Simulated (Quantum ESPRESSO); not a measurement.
# Carriers in NaYS2, part 3 of 5

Wanted: the gap, valleys, effective masses and constant-relaxation-time transport of NaYS2.

Quantum ESPRESSO 7.5; DFT LDA, scalar-relativistic, plane waves, PseudoDojo norm-conserving pseudopotentials.

So far, gap on the ground-state mesh (eV): step 2 (a first look on a coarse mesh) 2.10; step 3 (ground state) 2.13.

### Step 4. Bands over the whole zone

A mesh of 12×12×12 points at fixed density shows where the extrema lie and feeds the interpolation.

nscf.in reads:

```
 &control
  verbosity = 'high'
    calculation='nscf',
    prefix='x',
    outdir='./tmp',
    pseudo_dir='./pseudo',
 /
 &system
  nbnd = 26
    ibrav=0,
    nat=4,
    ntyp=3,
    ecutwfc=88.0,
    occupations='fixed',
 /
 &electrons
  diago_full_acc = .true.
  diago_thr_init = 1.0d-9
    conv_thr=1.0d-12,
    mixing_beta=0.7,
    electron_maxstep=100,
 /
ATOMIC_SPECIES
 Na     22.9898  Na.upf
 Y      88.9058  Y.upf
 S      32.0600  S.upf
CELL_PARAMETERS angstrom
     1.980199998    1.143269002    6.622333000
    -1.980199998    1.143269002    6.622333000
     0.000000000   -2.286538004    6.622333000
ATOMIC_POSITIONS crystal
 Na     0.000000000   0.000000000   0.000000000
 Y      0.500000000   0.500000000   0.500000000
 S      0.242600000   0.242600000   0.242600000
 S      0.757400000   0.757400000   0.757400000
K_POINTS automatic
 12 12 12 0 0 0
```

Launch:

```sh
OMP_NUM_THREADS=1 mpirun -n 4 pw.x -nk 4 -in nscf.in > nscf.out
```

What it wrote:

```text
[banner, memory and clock lines left out]
Program PWSCF v.7.5

     Atomic positions and unit cell read from directory:
     ./tmp/x.save/

     Message from routine setup:
     using ibrav=0 with symmetry is DISCOURAGED, use correct ibrav instead

     G-vector sticks info

     bravais-lattice index     =            0
     lattice parameter (alat)  =      13.2394  a.u.
     unit-cell volume          =     607.0387 (a.u.)^3
     number of atoms/cell      =            4
     number of atomic types    =            3
     number of electrons       =        32.00
     number of Kohn-Sham states=           26
     kinetic-energy cutoff     =      88.0000  Ry
     charge density cutoff     =     352.0000  Ry
     Exchange-correlation= SLA  PW   NOGX NOGC
                           (   1   4   0   0   0   0   0)

     celldm(1)=  13.239356  celldm(2)=   0.000000  celldm(3)=   0.000000
     celldm(4)=   0.000000  celldm(5)=   0.000000  celldm(6)=   0.000000

     crystal axes: (cart. coord. in units of alat)
               a(1) = (   0.282645   0.163185   0.945242 )
               a(2) = (  -0.282645   0.163185   0.945242 )
               a(3) = (   0.000000  -0.326370   0.945242 )

     reciprocal axes: (cart. coord. in units 2 pi/alat)
               b(1) = (  1.769004  1.021335  0.352643 )
               b(2) = ( -1.769004  1.021335  0.352643 )
               b(3) = (  0.000000 -2.042670  0.352643 )

     PseudoPot. # 1 for Na read from file:
     ./pseudo/Na.upf
     Pseudo is Norm-conserving, Zval =  9.0
     Using radial grid of 1968 points,  4 beta functions with:
                l(1) =   0
                l(2) =   0
                l(3) =   1
                l(4) =   1

     PseudoPot. # 2 for Y  read from file:
     ./pseudo/Y.upf
     Pseudo is Norm-conserving + core correction, Zval = 11.0
     Using radial grid of 1724 points,  6 beta functions with:
                l(1) =   0
                l(2) =   0
                l(3) =   1
                l(4) =   1
                l(5) =   2
                l(6) =   2

     PseudoPot. # 3 for S  read from file:
     ./pseudo/S.upf
     Pseudo is Norm-conserving + core correction, Zval =  6.0
     Using radial grid of 1132 points,  6 beta functions with:
                l(1) =   0
                l(2) =   0
                l(3) =   1
                l(4) =   1
                l(5) =   2
                l(6) =   2

     atomic species   valence    mass     pseudopotential
     Na                9.00    22.98980     Na( 1.00)
     Y                11.00    88.90580     Y ( 1.00)
     S                 6.00    32.06000     S ( 1.00)

     12 Sym. Ops., with inversion, found

   Cartesian axes

     site n.     atom                  positions (alat units)
         1        Na     tau(   1) = (   0.0000000   0.0000000   0.0000000  )
         2        Y      tau(   2) = (   0.0000000   0.0000000   1.4178631  )
         3        S      tau(   3) = (   0.0000000  -0.0000000   0.6879472  )
         4        S      tau(   4) = (  -0.0000000  -0.0000000   2.1477790  )

   Crystallographic axes

     site n.     atom                  positions (cryst. coord.)
         1        Na     tau(   1) = (  0.0000000  0.0000000  0.0000000  )
         2        Y      tau(   2) = (  0.5000000  0.5000000  0.5000000  )
         3        S      tau(   3) = (  0.2426000  0.2426000  0.2426000  )
         4        S      tau(   4) = (  0.7574000  0.7574000  0.7574000  )

     number of k points=   189
                       cart. coord. in units 2pi/alat
        k(    1) = (   0.0000000   0.0000000   0.0000000), wk =   0.0011574
        k(    2) = (   0.0000000  -0.1702225   0.0293869), wk =   0.0069444
        k(    3) = (   0.0000000  -0.3404451   0.0587739), wk =   0.0069444
        k(    4) = (   0.0000000  -0.5106676   0.0881608), wk =   0.0069444
        k(    5) = (   0.0000000  -0.6808901   0.1175478), wk =   0.0069444
        k(    6) = (   0.0000000  -0.8511127   0.1469347), wk =   0.0069444
        [...]

                       cryst. coord.
        k(    1) = (   0.0000000   0.0000000   0.0000000), wk =   0.0011574
        k(    2) = (  -0.0000000  -0.0000000   0.0833333), wk =   0.0069444
        k(    3) = (  -0.0000000  -0.0000000   0.1666667), wk =   0.0069444
        k(    4) = (  -0.0000000  -0.0000000   0.2500000), wk =   0.0069444
        k(    5) = (  -0.0000000  -0.0000000   0.3333333), wk =   0.0069444
        k(    6) = (  -0.0000000  -0.0000000   0.4166667), wk =   0.0069444
        [...]

     Dense  grid:    67803 G-vectors     FFT dimensions: (  80,  80,  80)

     Dynamical RAM for                 wfc:       3.36 MB

     Dynamical RAM for     wfc (w. buffer):       3.36 MB

     Dynamical RAM for           str. fact:       3.10 MB

     Dynamical RAM for           local pot:       0.00 MB

     Dynamical RAM for          nlocal pot:       8.01 MB

     Dynamical RAM for                qrad:       4.52 MB

     Dynamical RAM for          rho,v,vnew:      14.82 MB

     Dynamical RAM for           G-vectors:       4.40 MB

     Dynamical RAM for          h,s,v(r/c):       0.12 MB

     Dynamical RAM for          <psi|beta>:       0.02 MB

     Dynamical RAM for                 psi:       6.71 MB

     Dynamical RAM for                hpsi:       6.71 MB

     Dynamical RAM for      wfcinit/wfcrot:       6.73 MB

     The potential is recalculated from file :
     ./tmp/x.save/charge-density

     Starting wfcs are   23 randomized atomic wfcs +    3 random wfcs

     Band Structure Calculation
     Davidson diagonalization with overlap

     Computing kpt #:     1  of    48 on this pool

     Computing kpt #:     2  of    48 on this pool

     Computing kpt #:     3  of    48 on this pool

     Computing kpt #:     4  of    48 on this pool

     Computing kpt #:     5  of    48 on this pool

     Computing kpt #:     6  of    48 on this pool

     Computing kpt #:     7  of    48 on this pool

     Computing kpt #:     8  of    48 on this pool

     Computing kpt #:     9  of    48 on this pool

     Computing kpt #:    10  of    48 on this pool

     Computing kpt #:    11  of    48 on this pool

     Computing kpt #:    12  of    48 on this pool

     Computing kpt #:    13  of    48 on this pool

     Computing kpt #:    14  of    48 on this pool

     Computing kpt #:    15  of    48 on this pool

     Computing kpt #:    16  of    48 on this pool

[...]
Computing kpt #:    41  of    48 on this pool

     Computing kpt #:    42  of    48 on this pool

     Computing kpt #:    43  of    48 on this pool

     Computing kpt #:    44  of    48 on this pool

     Computing kpt #:    45  of    48 on this pool

     Computing kpt #:    46  of    48 on this pool

     Computing kpt #:    47  of    48 on this pool

     Computing kpt #:    48  of    48 on this pool

     ethr =  1.00E-09,  avg # of iterations = 33.1

     End of band structure calculation

          k = 0.0000 0.0000 0.0000 (  8461 PWs)   bands (ev):

   -44.3107 -35.7590 -16.8271 -16.8163 -16.8163 -15.8892 -15.7271 -15.7271
    -6.0149  -5.0540   2.1250   3.8730   3.8730   5.3422   5.4975   5.4975
     8.8525   8.8525   9.2730   9.3797  10.7764  11.2365  11.2365  14.2900
    14.2900  14.6523

          k = 0.0000-0.1702 0.0294 (  8459 PWs)   bands (ev):

   -44.3106 -35.7580 -16.8267 -16.8175 -16.8165 -15.8852 -15.7443 -15.7305
    -5.9607  -5.0665   2.2088   3.7605   3.8942   5.1608   5.3790   5.4050
     8.8089   9.0042   9.3177   9.7019  10.5859  11.2171  11.6780  13.9937
    14.5111  14.7002

          k = 0.0000-0.3404 0.0588 (  8449 PWs)   bands (ev):

   -44.3105 -35.7554 -16.8255 -16.8211 -16.8173 -15.8743 -15.7907 -15.7399
    -5.8122  -5.0975   2.4390   3.5421   3.9442   4.4361   5.1948   5.3553
     8.6472   9.3782   9.4662  10.2254  10.8144  11.2150  12.2426  13.8233
    14.4209  15.1084

          k = 0.0000-0.5107 0.0882 (  8449 PWs)   bands (ev):

   -44.3103 -35.7518 -16.8260 -16.8238 -16.8184 -15.8636 -15.8485 -15.7526
    -5.6120  -5.1277   2.7290   3.4023   3.6804   3.9868   4.9870   5.1281
     8.4370   9.7682   9.8240  10.4836  11.3078  11.6419  12.3401  13.9089
    14.2891  15.2847

     [... levels at further points cut ...]
          k = 0.0000 0.0000-0.5290 (  8468 PWs)   bands (ev):

   -44.3107 -35.7590 -16.8254 -16.8162 -16.8162 -15.8920 -15.7271 -15.7271
    -5.8587  -5.2593   2.9939   3.9052   3.9271   3.9271   5.3872   5.3872
     8.8935   8.8935   9.0653  10.9625  11.3341  11.3341  11.6031  12.1437
    14.4804  14.4804

     highest occupied, lowest unoccupied level (ev):     5.4975    7.6019

     XML data file, pseudopotentials, collected wavefunctions
```

Run time: 3.4 min. Hardware: 4 MPI ranks of Arm Neoverse V2, shared host; peak memory 0.1 GiB.

This step gave:

* gap on the band mesh: 2.104 eV

### Step 5. Bands along a path

Eigenvalues along a path through the zone show the dispersion between the points of the mesh.

A path through the symmetry points, for the eye.

bands.in, as its differences from nscf.in of step 4:

```diff
@@ -2,3 +2,3 @@
   verbosity = 'high'
-    calculation='nscf',
+    calculation='bands',
     prefix='x',
@@ -35,3 +35,12 @@
  S      0.757400000   0.757400000   0.757400000
-K_POINTS automatic
- 12 12 12 0 0 0
+K_POINTS crystal
+ 59
+   0.000000000  0.000000000  0.000000000 1
+   0.062500000  0.062500000  0.062500000 1
+   0.125000000  0.125000000  0.125000000 1
+   0.187500000  0.187500000  0.187500000 1
+   0.250000000  0.250000000  0.250000000 1
+   0.312500000  0.312500000  0.312500000 1
+   0.375000000  0.375000000  0.375000000 1
+   0.437500000  0.437500000  0.437500000 1
+      [... 51 more points cut here ...]
```

Launch:

```sh
OMP_NUM_THREADS=1 mpirun -n 4 pw.x -nk 4 -in bands.in > bands.out
```

What it wrote:

```text
[banner, memory and clock lines left out]
Program PWSCF v.7.5

     Atomic positions and unit cell read from directory:
     ./tmp/x.save/

     Message from routine setup:
     using ibrav=0 with symmetry is DISCOURAGED, use correct ibrav instead

     G-vector sticks info

     bravais-lattice index     =            0
     lattice parameter (alat)  =      13.2394  a.u.
     unit-cell volume          =     607.0387 (a.u.)^3
     number of atoms/cell      =            4
     number of atomic types    =            3
     number of electrons       =        32.00
     number of Kohn-Sham states=           26
     kinetic-energy cutoff     =      88.0000  Ry
     charge density cutoff     =     352.0000  Ry
     Exchange-correlation= SLA  PW   NOGX NOGC
                           (   1   4   0   0   0   0   0)

     celldm(1)=  13.239356  celldm(2)=   0.000000  celldm(3)=   0.000000
     celldm(4)=   0.000000  celldm(5)=   0.000000  celldm(6)=   0.000000

     crystal axes: (cart. coord. in units of alat)
               a(1) = (   0.282645   0.163185   0.945242 )
               a(2) = (  -0.282645   0.163185   0.945242 )
               a(3) = (   0.000000  -0.326370   0.945242 )

     reciprocal axes: (cart. coord. in units 2 pi/alat)
               b(1) = (  1.769004  1.021335  0.352643 )
               b(2) = ( -1.769004  1.021335  0.352643 )
               b(3) = (  0.000000 -2.042670  0.352643 )

     PseudoPot. # 1 for Na read from file:
     ./pseudo/Na.upf
     Pseudo is Norm-conserving, Zval =  9.0
     Using radial grid of 1968 points,  4 beta functions with:
                l(1) =   0
                l(2) =   0
                l(3) =   1
                l(4) =   1

     PseudoPot. # 2 for Y  read from file:
     ./pseudo/Y.upf
     Pseudo is Norm-conserving + core correction, Zval = 11.0
     Using radial grid of 1724 points,  6 beta functions with:
                l(1) =   0
                l(2) =   0
                l(3) =   1
                l(4) =   1
                l(5) =   2
                l(6) =   2

     PseudoPot. # 3 for S  read from file:
     ./pseudo/S.upf
     Pseudo is Norm-conserving + core correction, Zval =  6.0
     Using radial grid of 1132 points,  6 beta functions with:
                l(1) =   0
                l(2) =   0
                l(3) =   1
                l(4) =   1
                l(5) =   2
                l(6) =   2

     atomic species   valence    mass     pseudopotential
     Na                9.00    22.98980     Na( 1.00)
     Y                11.00    88.90580     Y ( 1.00)
     S                 6.00    32.06000     S ( 1.00)

     12 Sym. Ops., with inversion, found

   Cartesian axes

     site n.     atom                  positions (alat units)
         1        Na     tau(   1) = (   0.0000000   0.0000000   0.0000000  )
         2        Y      tau(   2) = (   0.0000000   0.0000000   1.4178631  )
         3        S      tau(   3) = (   0.0000000  -0.0000000   0.6879472  )
         4        S      tau(   4) = (  -0.0000000  -0.0000000   2.1477790  )

   Crystallographic axes

     site n.     atom                  positions (cryst. coord.)
         1        Na     tau(   1) = (  0.0000000  0.0000000  0.0000000  )
         2        Y      tau(   2) = (  0.5000000  0.5000000  0.5000000  )
         3        S      tau(   3) = (  0.2426000  0.2426000  0.2426000  )
         4        S      tau(   4) = (  0.7574000  0.7574000  0.7574000  )

     number of k points=    59
                       cart. coord. in units 2pi/alat
        k(    1) = (   0.0000000   0.0000000   0.0000000), wk =   0.0338983
        k(    2) = (   0.0000000   0.0000000   0.0661206), wk =   0.0338983
        k(    3) = (   0.0000000   0.0000000   0.1322413), wk =   0.0338983
        k(    4) = (   0.0000000  -0.0000000   0.1983619), wk =   0.0338983
        k(    5) = (   0.0000000   0.0000000   0.2644825), wk =   0.0338983
        k(    6) = (   0.0000000   0.0000000   0.3306032), wk =   0.0338983
        [...]

                       cryst. coord.
        k(    1) = (   0.0000000   0.0000000   0.0000000), wk =   0.0338983
        k(    2) = (   0.0625000   0.0625000   0.0625000), wk =   0.0338983
        k(    3) = (   0.1250000   0.1250000   0.1250000), wk =   0.0338983
        k(    4) = (   0.1875000   0.1875000   0.1875000), wk =   0.0338983
        k(    5) = (   0.2500000   0.2500000   0.2500000), wk =   0.0338983
        k(    6) = (   0.3125000   0.3125000   0.3125000), wk =   0.0338983
        [...]

     Dense  grid:    67803 G-vectors     FFT dimensions: (  80,  80,  80)

     Dynamical RAM for                 wfc:       3.36 MB

     Dynamical RAM for     wfc (w. buffer):       3.36 MB

     Dynamical RAM for           str. fact:       3.10 MB

     Dynamical RAM for           local pot:       0.00 MB

     Dynamical RAM for          nlocal pot:       8.01 MB

     Dynamical RAM for                qrad:       4.52 MB

     Dynamical RAM for          rho,v,vnew:      14.82 MB

     Dynamical RAM for           G-vectors:       4.40 MB

     Dynamical RAM for          h,s,v(r/c):       0.12 MB

     Dynamical RAM for          <psi|beta>:       0.02 MB

     Dynamical RAM for                 psi:       6.71 MB

     Dynamical RAM for                hpsi:       6.71 MB

     Dynamical RAM for      wfcinit/wfcrot:       6.73 MB

     The potential is recalculated from file :
     ./tmp/x.save/charge-density

     Starting wfcs are   23 randomized atomic wfcs +    3 random wfcs

     Band Structure Calculation
     Davidson diagonalization with overlap

     Computing kpt #:     1  of    15 on this pool

     Computing kpt #:     2  of    15 on this pool

     Computing kpt #:     3  of    15 on this pool

     Computing kpt #:     4  of    15 on this pool

     Computing kpt #:     5  of    15 on this pool

     Computing kpt #:     6  of    15 on this pool

     Computing kpt #:     7  of    15 on this pool

     Computing kpt #:     8  of    15 on this pool

     Computing kpt #:     9  of    15 on this pool

     Computing kpt #:    10  of    15 on this pool

     Computing kpt #:    11  of    15 on this pool

     Computing kpt #:    12  of    15 on this pool

     Computing kpt #:    13  of    15 on this pool

     Computing kpt #:    14  of    15 on this pool

     Computing kpt #:    15  of    15 on this pool

     ethr =  1.00E-09,  avg # of iterations = 30.9

     End of band structure calculation

          k = 0.0000 0.0000 0.0000 (  8461 PWs)   bands (ev):

   -44.3107 -35.7590 -16.8271 -16.8163 -16.8163 -15.8892 -15.7271 -15.7271
    -6.0149  -5.0540   2.1250   3.8730   3.8730   5.3422   5.4975   5.4975
     8.8525   8.8525   9.2730   9.3797  10.7764  11.2365  11.2365  14.2900
    14.2900  14.6523

          k = 0.0000 0.0000 0.0661 (  8464 PWs)   bands (ev):

   -44.3107 -35.7590 -16.8270 -16.8163 -16.8163 -15.8893 -15.7271 -15.7271
    -6.0101  -5.0607   2.1457   3.8749   3.8749   5.2931   5.4933   5.4933
     8.8543   8.8543   9.2842   9.4158  10.7902  11.2394  11.2394  14.3015
    14.3015  14.5484

          k = 0.0000 0.0000 0.1322 (  8455 PWs)   bands (ev):

   -44.3107 -35.7590 -16.8269 -16.8163 -16.8163 -15.8896 -15.7271 -15.7271
    -5.9962  -5.0800   2.2072   3.8805   3.8805   5.1550   5.4815   5.4815
     8.8591   8.8591   9.2690   9.5667  10.8283  11.2482  11.2482  14.2911
    14.3331  14.3331

          k = 0.0000-0.0000 0.1984 (  8461 PWs)   bands (ev):

   -44.3107 -35.7590 -16.8266 -16.8163 -16.8163 -15.8901 -15.7271 -15.7271
    -5.9743  -5.1100   2.3069   3.8890   3.8890   4.9504   5.4638   5.4638
     8.8662   8.8662   9.2282   9.8163  10.8832  11.2621  11.2621  13.9553
    14.3767  14.3767

     [... levels at further points cut ...]
          k = 0.0000 0.0000 0.0000 (  8461 PWs)   bands (ev):

   -44.3107 -35.7590 -16.8271 -16.8163 -16.8163 -15.8892 -15.7271 -15.7271
    -6.0149  -5.0540   2.1250   3.8730   3.8730   5.3422   5.4975   5.4975
     8.8525   8.8525   9.2730   9.3797  10.7764  11.2365  11.2365  14.2900
    14.2900  14.6523

     XML data file, pseudopotentials, collected wavefunctions
```

Run time: 61 s. Hardware: 4 MPI ranks; peak memory 0.1 GiB.

The electronic bands at the labelled points (eV, zero at the Fermi or highest occupied level of the dense run; v1 is the highest filled band, c1 the lowest empty one):

```
     point     v4     v3     v2     v1    c1    c2    c3    c4
         Γ  -1.62  -0.15   0.00   0.00  3.35  3.35  3.78  3.88
         T  -1.57  -1.57  -0.11  -0.11  3.40  3.40  3.57  5.46
        H2  -2.15  -1.66  -1.26  -0.96  3.61  4.07  4.64  5.69
jump to H0  -2.15  -1.66  -1.26  -0.96  3.61  4.07  4.64  5.69
         L  -1.89  -1.56  -1.13  -0.69  2.60  5.11  5.19  6.02
         Γ  -1.62  -0.15   0.00   0.00  3.35  3.35  3.78  3.88
        S0  -2.29  -1.61  -1.30  -1.00  3.64  4.33  4.39  5.62
jump to S2  -2.29  -1.61  -1.30  -1.00  3.64  4.33  4.39  5.62
         F  -1.46  -1.29  -0.87  -0.82  2.10  5.07  5.07  5.21
         Γ  -1.62  -0.15   0.00   0.00  3.35  3.35  3.78  3.88
```

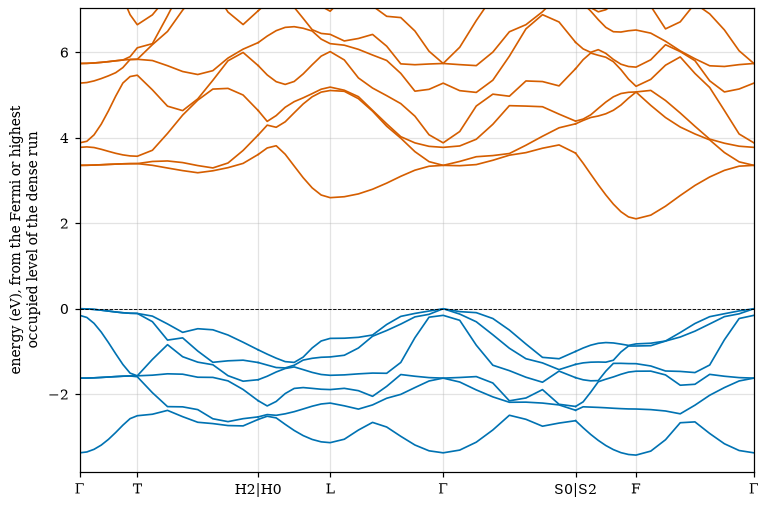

Electronic bands along the path; lines of filled and empty bands in two colours.

On this path the gap is indirect, 2.10 eV, with the valence top at Γ and the conduction bottom at F. The least direct gap is 2.93 eV.

(Part 3 of 5 ends here.)

[Launcher and loader lines and one remark on files are left out of these logs.]

[Logs are printed without paths, hosts, clocks, repeated set-up lines and the standing remarks that a program may print on its own settings, such as how far it seeks lower states.]

[Hosts, paths, dates, database ids (printed as entryN), source tags and the programs' standing remarks are cut or masked in the printed files.]
